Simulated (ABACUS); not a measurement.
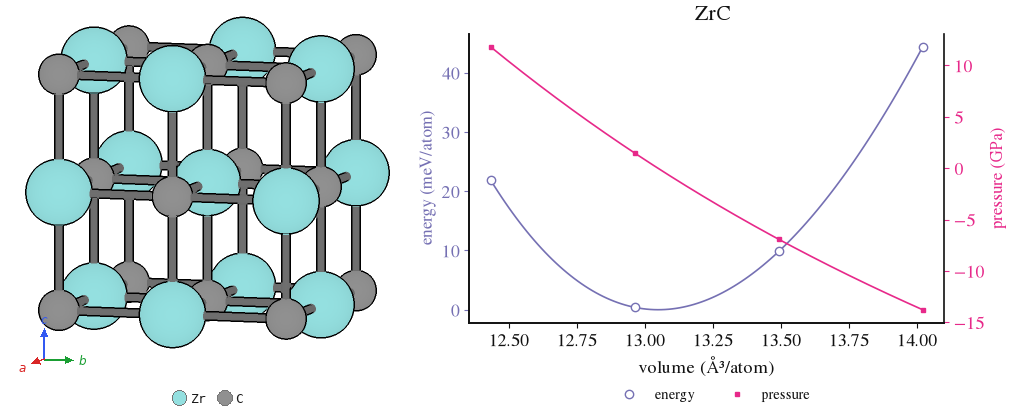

Plotted: energy and pressure against volume for ZrC, space group Fm-3m (No. 225). The conventional cell is drawn beside the plot.

Cell as given: a = 3.345 Å, b = 3.345 Å, c = 3.345 Å, α = 60.00°, β = 60.00°, γ = 60.00°; 2 atoms.

How it was computed, with ABACUS 3.10.1: DFT in plane waves or numerical atomic orbitals with pseudopotentials, no spin polarisation; energies at scaled volumes of the given cell, shape and fractions fixed, counted from the fit's minimum, third-order Birch-Murnaghan fit. Level: PBE.

k mesh 7×7×7; occupations Fermi–Dirac; smearing width 0.05 eV; potentials SG15 ONCV 1.2 PBE; wave cutoff 1116 eV; density cutoff 4463 eV; program settings basis pw.

Give the fitted equation-of-state parameters.

Answer. A third-order Birch–Murnaghan fit gives V0 = 13.05 Å³/atom, B0 = 222 GPa and B′ = 4.1.

Read off the course of the pressure.

Answer. It falls from 11.80 GPa at volume 12.43 Å³/atom to −13.78 GPa at 14.02 Å³/atom, and changes sign near 13.06 Å³/atom.

Time and hardware: 5 timed runs behind this (PBE equation of state; inputs of 2 atoms) took 1.4 to 6.2 s of wall time each (median 1.6 s), on 4 MPI ranks of AMD EPYC 9R45 (Zen 5). Launch command: `OMP_NUM_THREADS=1 mpirun -np 4 abacus > log`. The hosts were shared with other jobs, which can slow a run.
